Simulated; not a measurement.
# vanadium_Li (+4) in a 56-atom cell of LiMgVO4 (Cmcm), part 2 of 2

How does the lattice of LiMgVO4 (Cmcm) respond to vanadium_Li at charge +4, and which states lie at the filling edge? The model is a cell of 56 host atoms with 1 Li taken out and 1 V put in.

Plane-wave PAW DFT, PBEsol; relaxation and single points of a defect supercell at fixed charge in a uniform background.

So far: The starting structure; Geometry, PBEsol.

### Step 2. Geometry, PBEsol (continued)

Level of this step: plane-wave PAW DFT, PBEsol; relaxation of all atoms of a defect supercell at fixed charge in a uniform background.

Step by step:

```
step  energy less that of the first step (eV)  largest force component (eV/Å)
   1                                   0.0000                          7.9587
   2                                  -2.9274                          4.1445
   3                                  -4.8539                          1.5375
   4                                  -4.8039                          2.2435
   5                                  -5.1191                          0.5205
   6                                  -5.1409                          0.3102
   7                                  -5.1641                          0.2571
   8                                  -5.1807                          0.1345
   9                                  -5.1848                          0.2300
  10                                  -5.1933                          0.0351
  11                                  -5.1939                          0.0236
  12                                  -5.1942                          0.0183
```

Relaxation step 4 was tried and not accepted.

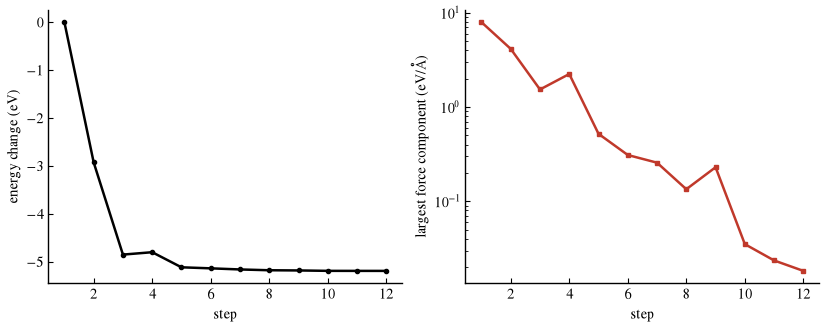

Energy and largest force along the relaxation.

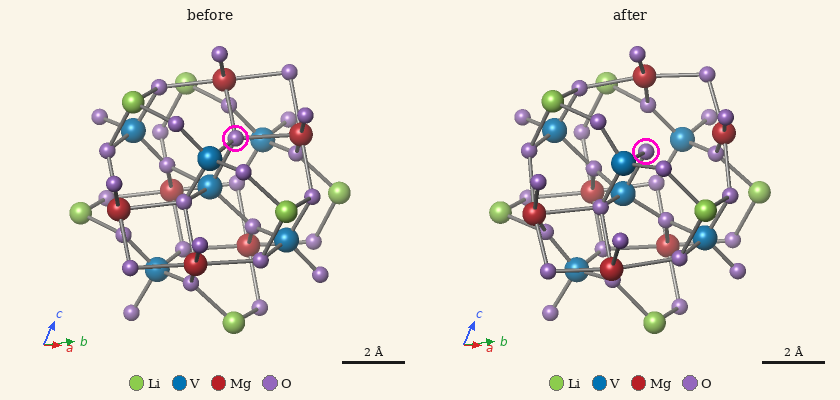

Before and after: the atoms that start within 5 Å of the centre. O52, which moves most, is ringed if it is among them.

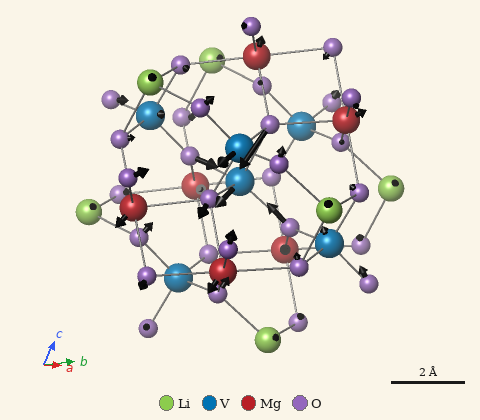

Displacements in the relaxation from the typed sites near the centre, exaggerated, the mean shift taken out; the longest in the cell stands for 0.52 Å.

The atoms that moved most (Å, from the sites as typed, ahead of the random displacement, the mean shift of all atoms taken out):

| atom | dx | dy | dz | length |
| --- | --- | --- | --- | --- |
| O52 | -0.477 | -0.197 | 0.001 | 0.516 |
| V23 | -0.290 | 0.197 | -0.001 | 0.350 |
| V7 | -0.323 | 0.093 | 0.000 | 0.336 |
| O55 | 0.036 | 0.087 | -0.278 | 0.294 |
| O25 | 0.037 | 0.086 | 0.278 | 0.293 |
| Li5 | -0.267 | -0.005 | -0.002 | 0.267 |
| O31 | -0.142 | -0.153 | 0.000 | 0.209 |
| O27 | 0.169 | -0.044 | 0.076 | 0.191 |

The largest force component ends at 0.0183 eV/Å, within the tolerance of 0.02 eV/Å. The energy fell by 5.19 eV, counted from the randomly displaced start.

Neighbours of V7 at the end:

```csv
atom,distance (Å)
O55,1.722
O25,1.722
O52,1.765
O31,1.779
V23,2.741
O43,2.809
O40,2.812
O51,3.018
V24,3.034
V18,3.071
V19,3.071
```

### Step 3. Levels and charges at this geometry

Defect states can disperse in a cell of this size, so the energy is taken again at a 2×2×2 shifted mesh, on the relaxed structure. This run also reports how far each state near the gap is spread.

The sampling is now a 2×2×2 shifted mesh.

qp4.point/input.yaml reads:

```yaml
crystal:
  checkpoint: "../qp4.relax.run"
  host: checkpoint
total_charge: 4
basis:
  ecutwfc: 420
  xc_grid: 2
hamiltonian:
  xc: pbesol
kpoints:
  mp_grid: { grid: [2, 2, 2], shift: [0.5, 0.5, 0.5] }
scf:
  occupations: { method: fermi_dirac, width: 0.01 }
  max_iter: 80
output:
  forces: true
  eigenvalues: true
  charged_corrections:
    epsilon: [3.63, 3.69, 3.6]
    static_epsilon: [12.15, 8.58, 7.38]
    defect_position: [0.543823, 0.706177, 0.293823]
  eigenstates: { localisation: true }
  populations: true
checkpoint:
  read: "../qp4.relax.run"
  write: "../qp4.point.run"
  compress: false
  write_wavefunctions: false
  write_every: 100000
```

Launch:

```console
$ dft run input.yaml --threads 4 --pin off --max-ram 7536MiB --backend cpu --events-out ev --progress --plain --runs-dir out
```

Numbers of over 12 decimals in the logs are rounded to 6 here.

The log of the run:

```text
[...]
crystal.checkpoint: the structure is that of <dir>, a `relax` run, at its step 12: its result, under pbesol at a charge of 4 e; 56 atoms read, 0 with a starting moment; crystal.structure_sha256 for this input is
[...]
Crystal: 56 atoms, lattice volume = 599.453 Å³
Basis set: ecut = 420 eV, 11639 PW (Γ), exchange–correlation on 144×120×144 points (8 copies of the dense FFT grid, shifted against one another)
Bands: 259, of which v1, the nominal top of the filled ones, is band 203 counted from 1 (202 counted from 0)
Symmetry: 1 space group operations
[...]
k-points: 4 of 8 (time reversal used)
[...]
Stability of the state it starts from, as read at its close in the unpolarized treatment: not read negative (Ritz values of 1 − χ₀K, real part plus size of imaginary part, from 1.1 to 1.3, by its mixing steps under no symmetry)
[...]
iter 1 solved again at ethr=1.29e-7 eV; its pass at ethr=3.10e-3 eV (dr2=5.26e-4 eV) is discarded
[...]
SCF iter   8: F=-60721.986060 eV  HF=-60721.986060 eV  |F-HF|=3.44e-8  |Δ(HF+E_count)|=   2.63e-8  Δρ=3.03e-6  dr2=6.06e-8  ethr=2.46e-11  ⟨swp⟩=5.0  Hψ=2931  notcnv=0
SCF 1 converged in 8 iterations: F = -60721.986060 eV  dr2 = 6.06e-8
[...]
SCF converged after 8 iterations
Free energy (F): -60721.986060 eV
[...]
Internal energy: -60721.986060 eV  (E = F + TS)
E sigma→0 (E₀):  -60721.986060 eV
Fermi energy:    6.254562 eV
[...]
--- Forces (eV/Å), atoms counted from 1 ---
  atom   1  Li     0.00319545    -0.00421422    -0.00309142
  atom   2  Li    -0.00177411    -0.00160922    -0.00143561
  [... 4 atoms left out ...]
  atom   7  V      0.03243540    -0.00350341    -0.00040299
  [... 10 atoms left out ...]
  atom  18  V      0.00535888    -0.01031161     0.01826889
  atom  19  V     -0.00641302    -0.03450029    -0.02096790
  [... 3 atoms left out ...]
  atom  23  V      0.03305707    -0.01949547    -0.00714238
  [... 1 atom left out ...]
  atom  25  O     -0.01083156     0.00585296    -0.01198265
  [... 5 atoms left out ...]
  atom  31  O      0.00338671     0.00272293     0.00076643
  [... 8 atoms left out ...]
  atom  40  O     -0.00338500    -0.00307944     0.00087916
  [... 2 atoms left out ...]
  atom  43  O     -0.00127232    -0.00413466     0.00010084
  [... 8 atoms left out ...]
  atom  52  O     -0.00280275     0.01434610    -0.00429685
  [... 2 atoms left out ...]
  atom  55  O     -0.00968385     0.00515059     0.01147809
  [... 1 atom left out ...]
  max |Σ_I F_I| component: 2.93e-5 eV/Å
[...]
F Makov-Payne    = n/a  (the rows are of the electrons' constant alone; dft place-levels tells what screens the charge)
[...]
--- Band table (eV) ---
[...]
[... further k-points left out ...]
--- Löwdin populations: 56 sites ---
  site symbol       q [e]
     0     Li      2.2778
     1     Li      2.2762
  [... 4 atoms left out ...]
     6      V     11.6121
  [... 10 atoms left out ...]
    17      V     11.6346
    18      V     11.6345
  [... 3 atoms left out ...]
    22      V     11.6218
  [... 1 atom left out ...]
    24      O      6.5545
  [... 5 atoms left out ...]
    30      O      6.7069
  [... 8 atoms left out ...]
    39      O      6.7456
  [... 2 atoms left out ...]
    42      O      6.7459
  [... 8 atoms left out ...]
    51      O      6.5744
  [... 2 atoms left out ...]
    54      O      6.5540
  [... 1 atom left out ...]
  spilling = 0.004899 (of n_electrons = 406.000000)
```

It took 43 s on 4 threads of Arm Neoverse V1, shared host; peak memory 3 GiB.

The column dr2 measures how far the density is from self-consistency, as an energy; F and HF (Harris–Foulkes) agree once it is small.

Under PBEsol at a 2×2×2 shifted mesh the largest force component on this structure is 0.03 eV/Å.

States next to the filling edge at the first k-point, on the run's own zero (eigenstates.tsv). The participation number counts the atoms that a state is spread over, of 56; bands count from 0.

| spin | band | energy (eV) | occupation | participation | largest share on | share |
| --- | --- | --- | --- | --- | --- | --- |
| both | 197 | 5.246 | 2.00 | 20.7 | O33 | 0.09 |
| both | 198 | 5.285 | 2.00 | 18.6 | O47 | 0.10 |
| both | 199 | 5.341 | 2.00 | 13.7 | O37 | 0.16 |
| both | 200 | 5.431 | 2.00 | 14.3 | O50 | 0.15 |
| both | 201 | 5.589 | 2.00 | 19.1 | O56 | 0.11 |
| both | 202 | 5.644 | 2.00 | 18.4 | O26 | 0.11 |
| both | 203 | 6.881 | 0.00 | 2.4 | V7 | 0.64 |
| both | 204 | 7.250 | 0.00 | 2.7 | V7 | 0.60 |
| both | 205 | 7.528 | 0.00 | 3.2 | V23 | 0.52 |
| both | 206 | 7.960 | 0.00 | 5.4 | V7 | 0.36 |
| both | 207 | 8.310 | 0.00 | 7.4 | V7 | 0.24 |

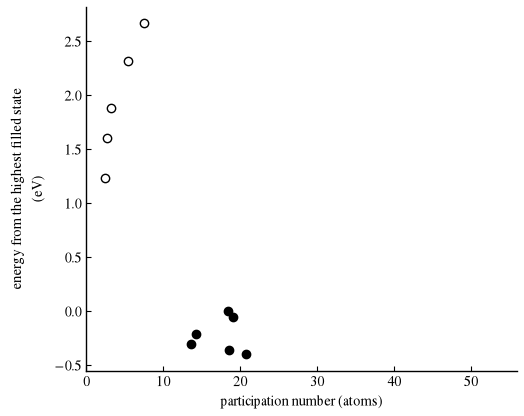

States next to the filling edge at the first k-point: energy against spread. Filled marks are occupied, open marks empty.

Under PBEsol at the first k-point of a 2×2×2 shifted mesh, the highest filled state is spread over 18 of 56 atoms, and the lowest empty one, 1.24 eV above it, is spread over 2 of 56 atoms.

Valence electrons by atom (Löwdin), nearest atoms first, with the excess over far atoms of the same element, which can also hold differences between inequivalent host sites (the log counts sites from 0):

```csv
atom,distance from the centre (Å),electrons,excess
V7,0.33,11.612,-0.029
O52,1.64,6.574,-0.226
O25,1.64,6.554,-0.245
O55,1.64,6.554,-0.246
O31,2.07,6.707,-0.093
V23,2.85,11.622,-0.019
V18,3.05,11.635,-0.006
V19,3.06,11.635,-0.006
```

### Step 4. Summary of results

| Item | Value |
| --- | --- |
| charge | +4 |
| total moment | none, the run has no spin polarisation |
| energy gained in the first finished relaxation of this state as set up | 5.19 eV, from the randomly displaced start |
| largest displacement from the ideal sites | 0.52 Å |
| neighbours of V7 | O 1.72, O 1.72, O 1.76, O 1.78, V 2.74, O 2.81, O 2.81 Å |
| move of V7 off its site | 0.34 Å |
| highest filled state at the first k-point | spread over 18 of 56 atoms |
| lowest empty state at the first k-point | 1.24 eV above it, spread over 2 of 56 atoms |

**Reading.** At charge +4 the cell relaxes by 5.19 eV from its start (a figure that depends in part on that start) in its first finished relaxation; after the last one (PBEsol) atoms stand up to 0.52 Å from the ideal sites; at the first k-point the highest filled state is spread over 18 of 56 atoms and the lowest empty one lies 1.24 eV above it. The energy fell by 5.194 eV from the randomly displaced start; against the sites as typed, O52 ends farthest off, by 0.52 Å, once the mean shift is taken out. Keep in mind: the images are only 8.4 Å apart; PBEsol makes the gap too small and tends to spread out bound carriers.

[Logs are printed without paths, hosts, clocks, repeated set-up lines and the standing remarks that a program may print on its own settings, such as how far it seeks lower states.]

[Hosts, paths, dates, database ids (printed as entryN), source tags and the programs' standing remarks are cut or masked in the printed files.]

[A defect's name tells the site on which it was built; relaxed atoms can leave that site.]

[For some hosts the program warned that the k-mesh of the response run may be too coarse for force constants and the static dielectric constant; such warnings are not shown here.]
